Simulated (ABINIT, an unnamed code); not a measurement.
# Converging GW for PbBrCl (P4/nmm) in ABINIT

Aim: raise bands and screening cutoff together for PbBrCl (P4/nmm) and follow gap and time.

Method: LDA and many-body steps on it, plane waves, in ABINIT 10.8.3.

## (1) Set-up

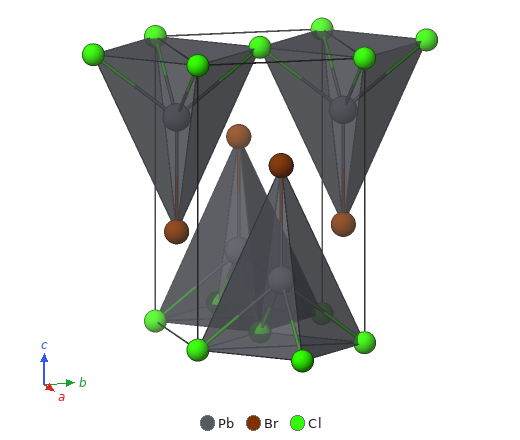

Start, viewed slightly off an axis; lead dark grey, bromine brown, chlorine green. Some periodic images of atoms are drawn too.

The cell and positions are those that the Materials Project relaxed with its own functionals (PBE, PBE+U or r2SCAN), kept fixed. Spin-orbit coupling is left out unless a step names it.

## (2) Empty states on the mesh, 2×2×1 mesh, 362 bands

This step: ABINIT 10.8.3; DFT, LDA, plane waves, norm-conserving pseudopotentials.

The sums over transitions need many empty states on a uniform mesh; this step solves for them.

Input file run.abi:

```
acell 3*1.0 Angstrom
rprim 
  4.703055000000 0.000000000000 0.000000000000
  0.000000000000 4.703055000000 0.000000000000
  0.000000000000 0.000000000000 7.902407000000
ntypat 3
znucl 82 35 17
natom 6
typat 1 1 2 2 3 3
xred 
  0.500000000000 0.000000000000 0.766938000000
  0.000000000000 0.500000000000 0.233062000000
  0.000000000000 0.500000000000 0.635174000000
  0.500000000000 0.000000000000 0.364826000000
  0.000000000000 0.000000000000 0.000000000000
  0.500000000000 0.500000000000 0.000000000000
pp_dirpath "pseudos"
pseudos "Pb.upf, Br.upf, Cl.upf"
ecut 34
ngkpt 2 2 1
nshiftk 1
shiftk 0 0 0
kptopt 1
chksymbreak 0
iscf -2
irdden 1
istwfk *1
nband 362
nbdbuf 32
tolwfr 1e-09
nstep 60
prtvol 0
indata_prefix "in"
outdata_prefix "out"
tmpdata_prefix "tmp"
```

Run with:

```sh
$ OMP_NUM_THREADS=1 mpirun -n 4 abinit run.abi > log
```

Numbers of over 12 decimals in the logs are rounded to 6 here.

Output:

```text
.Version 10.8.3 of ABINIT. v10.8.2 released Aug 2026.

 Symmetries : space group P4/n m m (#129); Bravais tP (primitive tetrag.)
[... echo of the input left out ...]
== DATASET  1 ==================================================================
-   mpi_nproc: 4, omp_nthreads: 1 (-1 if OMP is not activated)
-    --> not optimal distribution: autoparal keyword recommended in input file <--

--- !DatasetInfo
iteration_state: {dtset: 1, }
dimensions: {natom: 6, nkpt: 3, mband: 362, nsppol: 1, nspinor: 1, nspden: 1, mpw: 11227, }
cutoff_energies: {ecut:  34.0, pawecutdg:  -1.0, }
[...]
2.89239    2.89239    2.91697    2.92023    2.92552    2.95221    2.98024    2.98690
   2.98703    2.99797    3.00947    3.01268    3.01588    3.02378    3.03072    3.03580
   3.03795    3.03925
 prteigrs : prtvol=0 or 1, do not print more k-points.

== END DATASET(S) ==============================================================
================================================================================

 -outvars: echo values of variables after computation  --------
            nband         362
             nkpt           3
          spgroup         129
 [... the other variables as echoed above ...]

 Calculation completed.
```

The job ended after 8.7 min (4 MPI ranks of Intel Xeon Platinum 8259CL at 2.50GHz (Skylake/Cascade Lake), shared host; peak memory 0.59 GiB; 35 min of CPU time).

This step gave:

```yaml
gap: 3.637 eV
k_of_the_valence_top: 0.5, 0.5, 0
k_of_the_conduction_bottom: 0.5, 0, 0
least_direct_gap: 3.748 eV
k_points_computed: 3
lowest_point_of_the_top_converged_band_above_the_valence_top: 72.9450 eV
```

On this mesh the gap is 3.637 eV.

The density comes from a self-consistent run that is not shown.

## (3) Screening, 2×2×1 mesh, 81 bands, screening to 62.6 eV

The RPA dielectric matrix is built and inverted for each q.

This step: RPA screening on LDA, plane waves, norm-conserving pseudopotentials.

run.abi: that of step 2 with these lines changed.

```diff
@@ -24,10 +24,11 @@
 chksymbreak 0
-iscf -2
-irdden 1
 istwfk *1
-nband 362
-nbdbuf 32
-tolwfr 1e-09
-nstep 60
-prtvol 0
+occopt 1
+irdwfk 1
+optdriver 3
+nband 81
+ecuteps 2.3
+inclvkb 2
+awtr 1
+symchi 1
 indata_prefix "in"
```

Output:

```text
.Version 10.8.3 of ABINIT. v10.8.2 released Aug 2026.

 Symmetries : space group P4/n m m (#129); Bravais tP (primitive tetrag.)
[... echo of the input left out ...]
== DATASET  1 ==================================================================
-   mpi_nproc: 4, omp_nthreads: 1 (-1 if OMP is not activated)

--- !DatasetInfo
iteration_state: {dtset: 1, }
dimensions: {natom: 6, nkpt: 3, mband: 81, nsppol: 1, nspinor: 1, nspden: 1, mpw: 11227, }
cutoff_energies: {ecut:  34.0, pawecutdg:  -1.0, }
electrons: {nelect:   9.20000000E+01, charge:   0.00000000E+00, occopt:   1.00000000E+00, tsmear:   1.00000000E-02, }

 SCREENING: Calculation of the susceptibility and dielectric matrices

 Based on a program developped by R.W. Godby, V. Olevano, G. Onida, and L. Reining.
 Incorporated in ABINIT by V. Olevano, G.-M. Rignanese, and M. Torrent.
.Using double precision arithmetic ; gwpc =  8

[... cell and pseudopotentials left out ...]
--------------------------------------------------------------------------------

 ==== K-mesh for the wavefunctions ====
 Number of points in the irreducible wedge :     3
[... list of points left out ...]
 Together with 16 symmetry operations and time-reversal symmetry
 yields     4 points in the full Brillouin Zone.

 ==== Q-mesh for the screening function ====
 Number of points in the irreducible wedge :     3
[... list of points left out ...]
 Together with 16 symmetry operations and time-reversal symmetry
 yields     4 points in the full Brillouin Zone.

 setmesh: FFT mesh size selected  =    30x   30x   50
          total number of points  =        45000

 vcoul_init : cutoff-mode = AUXILIARY_FUNCTION
 q-points for optical limit:   1
     1)      0.000010    0.000020    0.000030

- screening: taking advantage of time-reversal symmetry
- Maximum band index for partially occupied states nbvw = 46
- Remaining bands to be divided among processors   nbcw = 35
- Number of bands treated by each node ~8

 Number of electrons calculated from density =   92.0000; Expected =   92.0000
 average of density, n =  0.077996
 r_s =    1.4519
 omega_plasma =   26.9396 [eV]

 calculating chi0 at frequencies [eV] :
  1    0.000000E+00    0.000000E+00
  2    0.000000E+00    2.693962E+01

--------------------------------------------------------------------------------
  q-point number  1        q = ( 0.000000, 0.000000, 0.000000) [r.l.u.]
--------------------------------------------------------------------------------
[... chi0 elements left out ...]
 For q-point:  0.000010 0.000020 0.000030
  dielectric constant =   5.9136
  dielectric constant without local fields =   6.6892

  Average fulfillment of the sum rule on Im[epsilon] for q-point    1 :     23.87  [%]
[... wings left out ...]
  q-point number  2        q = ( 0.500000, 0.000000, 0.000000) [r.l.u.]
--------------------------------------------------------------------------------
[... chi0 elements left out ...]
  Average fulfillment of the sum rule on Im[epsilon] for q-point    2 :     27.43  [%]

 [... 1 further q-points ...]
```

Elapsed: 28 s, on 4 MPI ranks; peak memory 1.2 GiB.

This step gave:

* ε∞ with local fields, on this mesh, along the program's q direction: 5.914
* the same without local fields: 6.689
* plasma frequency: 26.94 eV
* plane waves in the screening matrix: 183

Local fields lower ε∞ by 12 %. On a Γ-centred mesh this coarse the value itself is usually too large, while a short band sum pulls it down.

## (4) 81 bands, 62.6 eV

The self-energy is evaluated for the states that the input lists, and the levels follow from it, in one-shot runs by the linearised quasiparticle equation.

This step: G0W0 on LDA, plane waves, norm-conserving pseudopotentials.

run.abi: that of step 3 with these lines changed.

```diff
@@ -27,8 +27,19 @@
 irdwfk 1
-optdriver 3
+optdriver 4
 nband 81
+gwcalctyp 0
+ecutsigx 34
+symsigma 1
+nkptgw 3
+kptgw 
+  0.5000000000 0.5000000000 0.0000000000
+  0.5000000000 0.0000000000 0.0000000000
+  0.0000000000 0.0000000000 0.0000000000
+bdgw 
+  45 48
+  45 48
+  44 49
 ecuteps 2.3
-inclvkb 2
-awtr 1
-symchi 1
+irdscr 1
+ppmodel 1
 indata_prefix "in"
```

Output:

```text
.Version 10.8.3 of ABINIT. v10.8.2 released Aug 2026.

 Symmetries : space group P4/n m m (#129); Bravais tP (primitive tetrag.)
[... echo of the input left out ...]
== DATASET  1 ==================================================================
-   mpi_nproc: 4, omp_nthreads: 1 (-1 if OMP is not activated)

--- !DatasetInfo
iteration_state: {dtset: 1, }
dimensions: {natom: 6, nkpt: 3, mband: 81, nsppol: 1, nspinor: 1, nspden: 1, mpw: 11227, }
cutoff_energies: {ecut:  34.0, pawecutdg:  -1.0, }
electrons: {nelect:   9.20000000E+01, charge:   0.00000000E+00, occopt:   1.00000000E+00, tsmear:   1.00000000E-02, }

 SIGMA: Calculation of the GW corrections

 Based on a program developped by R.W. Godby, V. Olevano, G. Onida, and L. Reining.
 Incorporated in ABINIT by V. Olevano, G.-M. Rignanese, and M. Torrent.
.Using double precision arithmetic ; gwpc =  8

[... cell and pseudopotentials left out ...]
--------------------------------------------------------------------------------

 ==== K-mesh for the wavefunctions ====
 Number of points in the irreducible wedge :     3
[... list of points left out ...]
 Together with 16 symmetry operations and time-reversal symmetry
 yields     4 points in the full Brillouin Zone.

 ==== Q-mesh for screening function ====
 Number of points in the irreducible wedge :     3
[... list of points left out ...]
 Together with 16 symmetry operations and time-reversal symmetry
 yields     4 points in the full Brillouin Zone.

 vcoul_init : cutoff-mode = AUXILIARY_FUNCTION
 q-points for optical limit:   1
     1)      0.000010    0.000020    0.000030
 setmesh: FFT mesh size selected  =    48x   48x   80
          total number of points  =       184320

 Number of electrons calculated from density =   92.0000; Expected =   92.0000
 average of density, n =  0.077996
 r_s =    1.4519
 omega_plasma =   26.9396 [eV]

 === KS Band Gaps ===
  >>>> For spin  1
   Minimum direct gap =   3.7480 [eV], located at k-point      :   0.5000  0.0000  0.0000
   Fundamental gap    =   3.6374 [eV], Top of valence bands at :   0.5000  0.5000  0.0000
                                       Bottom of conduction at :   0.5000  0.0000  0.0000
 SIGMA fundamental parameters:
 PLASMON POLE MODEL  1
 number of plane-waves for SigmaX                11227
 number of plane-waves for SigmaC and W            183
 number of plane-waves for wavefunctions         11227
 number of bands                                    81
 number of independent spin polarizations            1
 number of spinorial components                      1
 number of k-points in IBZ                           3
 number of q-points in IBZ                           3
 number of symmetry operations                      16
 number of k-points in BZ                            4
 number of q-points in BZ                            4
 number of frequencies for dSigma/dE                 9
 frequency step for dSigma/dE [eV]                0.25
 number of omega for Sigma on real axis              0
 max omega for Sigma on real axis  [eV]           0.00
 zcut for avoiding poles [eV]                     0.10

 EPSILON^-1 parameters (SCR file):
 dimension of the eps^-1 matrix on file            183
 dimension of the eps^-1 matrix used               183
 number of plane-waves for wavefunctions         11227
 number of bands                                    81
 number of q-points in IBZ                           3
 number of frequencies                               2
 number of real frequencies                          1
 number of imag frequencies                          1

 matrix elements of self-energy operator (all in [eV])

 Perturbative Calculation

--- !SelfEnergy_ee
iteration_state: {dtset: 1, }
kpoint     : [   0.500,    0.500,    0.000, ]
spin       : 1
KS_gap     :    4.315
QP_gap     :    6.308
Delta_QP_KS:    1.992
data: !SigmaeeData |
     Band     E0 <VxcDFT>   SigX SigC(E0)      Z dSigC/dE  Sig(E)    E-E0       E
       45   2.474 -15.003 -19.261   3.603   0.787  -0.270 -15.519  -0.516   1.958
       46   2.474 -15.003 -19.261   3.603   0.787  -0.270 -15.519  -0.516   1.958
       47   6.790 -12.424  -8.155  -2.466   0.818  -0.222 -10.948   1.476   8.266
       48   6.790 -12.424  -8.155  -2.466   0.818  -0.222 -10.948   1.476   8.266

--- !SelfEnergy_ee
iteration_state: {dtset: 1, }
kpoint     : [   0.500,    0.000,    0.000, ]
spin       : 1
KS_gap     :    3.748
QP_gap     :    5.540
Delta_QP_KS:    1.792
data: !SigmaeeData |
     Band     E0 <VxcDFT>   SigX SigC(E0)      Z dSigC/dE  Sig(E)    E-E0       E
       45   2.364 -14.808 -18.880   3.593   0.786  -0.273 -15.185  -0.376   1.987
       46   2.364 -14.808 -18.880   3.593   0.786  -0.273 -15.185  -0.376   1.987
[...]
--- !SelfEnergy_ee
iteration_state: {dtset: 1, }
kpoint     : [   0.000,    0.000,    0.000, ]
spin       : 1
KS_gap     :    4.347
QP_gap     :    6.333
Delta_QP_KS:    1.985
data: !SigmaeeData |
     Band     E0 <VxcDFT>   SigX SigC(E0)      Z dSigC/dE  Sig(E)    E-E0       E
[...]
47   6.410 -11.912  -7.579  -2.522   0.823  -0.215 -10.421   1.491   7.901
       48   6.504 -12.003  -7.677  -2.428   0.818  -0.222 -10.450   1.553   8.057
       49   6.504 -12.003  -7.677  -2.428   0.818  -0.222 -10.450   1.553   8.057

 New Fermi energy :        1.599215E-01 Ha ,    4.351685E+00 eV

 === QP Band Gaps ===
  >>>> For spin  1
   Minimum direct gap =   5.5399 [eV], located at k-point      :   0.5000  0.0000  0.0000
   Fundamental gap    =   5.5399 [eV], Top of valence bands at :   0.5000  0.0000  0.0000
                                       Bottom of conduction at :   0.5000  0.0000  0.0000

== END DATASET(S) ==============================================================
================================================================================

 -outvars: echo values of variables after computation  --------
           etotal      0.0000000000E+00
            nband          81
             nkpt           3
          spgroup         129
 [... the other variables as echoed above ...]

 Calculation completed.
```

The job ended after 14 s (4 MPI ranks; peak memory 1.1 GiB).

Numbers from this step:

| Quantity | Value |
| --- | --- |
| G0W0 gap on the points computed | 5.54 eV |
| starting gap on the mesh | 3.637 eV |
| k of the valence top | 0.5, 0, 0 |
| k of the conduction bottom | 0.5, 0, 0 |
| Z at the valence top | 0.786 |
| Z at the conduction bottom | 0.819 |
| least direct G0W0 gap on the computed points | 5.54 eV |

The gap on the mesh goes from 3.64 eV to 5.54 eV, a correction of +1.90 eV.

## (5) Screening, 2×2×1 mesh, 161 bands, screening to 114.3 eV

This step: RPA screening on LDA, plane waves, norm-conserving pseudopotentials.

run.abi: that of step 4 with these lines changed.

```diff
@@ -27,19 +27,8 @@
 irdwfk 1
-optdriver 4
-nband 81
-gwcalctyp 0
-ecutsigx 34
-symsigma 1
-nkptgw 3
-kptgw 
-  0.5000000000 0.5000000000 0.0000000000
-  0.5000000000 0.0000000000 0.0000000000
-  0.0000000000 0.0000000000 0.0000000000
-bdgw 
-  45 48
-  45 48
-  44 49
-ecuteps 2.3
-irdscr 1
-ppmodel 1
+optdriver 3
+nband 161
+ecuteps 4.2
+inclvkb 2
+awtr 1
+symchi 1
 indata_prefix "in"
```

Output:

```text
.Version 10.8.3 of ABINIT. v10.8.2 released Aug 2026.

 Symmetries : space group P4/n m m (#129); Bravais tP (primitive tetrag.)
[... echo of the input left out ...]
== DATASET  1 ==================================================================
-   mpi_nproc: 4, omp_nthreads: 1 (-1 if OMP is not activated)

--- !DatasetInfo
iteration_state: {dtset: 1, }
dimensions: {natom: 6, nkpt: 3, mband: 161, nsppol: 1, nspinor: 1, nspden: 1, mpw: 11227, }
cutoff_energies: {ecut:  34.0, pawecutdg:  -1.0, }
electrons: {nelect:   9.20000000E+01, charge:   0.00000000E+00, occopt:   1.00000000E+00, tsmear:   1.00000000E-02, }

 SCREENING: Calculation of the susceptibility and dielectric matrices

 Based on a program developped by R.W. Godby, V. Olevano, G. Onida, and L. Reining.
 Incorporated in ABINIT by V. Olevano, G.-M. Rignanese, and M. Torrent.
.Using double precision arithmetic ; gwpc =  8

[... cell and pseudopotentials left out ...]
--------------------------------------------------------------------------------

 ==== K-mesh for the wavefunctions ====
 Number of points in the irreducible wedge :     3
[... list of points left out ...]
 Together with 16 symmetry operations and time-reversal symmetry
 yields     4 points in the full Brillouin Zone.

 ==== Q-mesh for the screening function ====
 Number of points in the irreducible wedge :     3
[... list of points left out ...]
 Together with 16 symmetry operations and time-reversal symmetry
 yields     4 points in the full Brillouin Zone.

 setmesh: FFT mesh size selected  =    32x   32x   54
          total number of points  =        55296

 vcoul_init : cutoff-mode = AUXILIARY_FUNCTION
 q-points for optical limit:   1
     1)      0.000010    0.000020    0.000030

- screening: taking advantage of time-reversal symmetry
- Maximum band index for partially occupied states nbvw = 46
- Remaining bands to be divided among processors   nbcw = 115
- Number of bands treated by each node ~28

 Number of electrons calculated from density =   92.0000; Expected =   92.0000
 average of density, n =  0.077996
 r_s =    1.4519
 omega_plasma =   26.9396 [eV]

 calculating chi0 at frequencies [eV] :
  1    0.000000E+00    0.000000E+00
  2    0.000000E+00    2.693962E+01

--------------------------------------------------------------------------------
  q-point number  1        q = ( 0.000000, 0.000000, 0.000000) [r.l.u.]
--------------------------------------------------------------------------------
[... chi0 elements left out ...]
 For q-point:  0.000010 0.000020 0.000030
  dielectric constant =   5.9107
  dielectric constant without local fields =   6.8124

  Average fulfillment of the sum rule on Im[epsilon] for q-point    1 :     48.94  [%]
[... wings left out ...]
  q-point number  2        q = ( 0.500000, 0.000000, 0.000000) [r.l.u.]
--------------------------------------------------------------------------------
[... chi0 elements left out ...]
  Average fulfillment of the sum rule on Im[epsilon] for q-point    2 :     52.21  [%]

 [... 1 further q-points ...]
```

Run time: 1.9 min. Hardware: 4 MPI ranks; peak memory 1.5 GiB; 7.7 min of CPU time.

This step gave:

```
ε∞ with local fields, on this mesh, along the program's q direction : 5.911
the same without local fields                                       : 6.812
plasma frequency                                                    : 26.94 eV
plane waves in the screening matrix                                 : 469
```

(Continued in part 2 of 2.)

[Paths, hosts, dates, memory and timing lines, banners, echoed tables and standing remarks are left out of the program output.]

[Logs are printed without paths, hosts, clocks, repeated set-up lines and the standing remarks that a program may print on its own settings, such as how far it seeks lower states.]

[Runs of the session that timed out or met a known fault of the program may be left out.]

[Hosts, paths, dates, database ids (printed as entryN), source tags and the programs' standing remarks are cut or masked in the printed files.]

[G0W0 gaps are taken among the corrected bands and points alone; a level outside them can change the order at an edge.]

[Where the unnamed code stands beside ABINIT at settings called matched, ABINIT's density can come from a denser mesh and the files from another edition; pairs whose starting gaps differed by over 0.03 eV were left out, so agreement reads better than it is.]
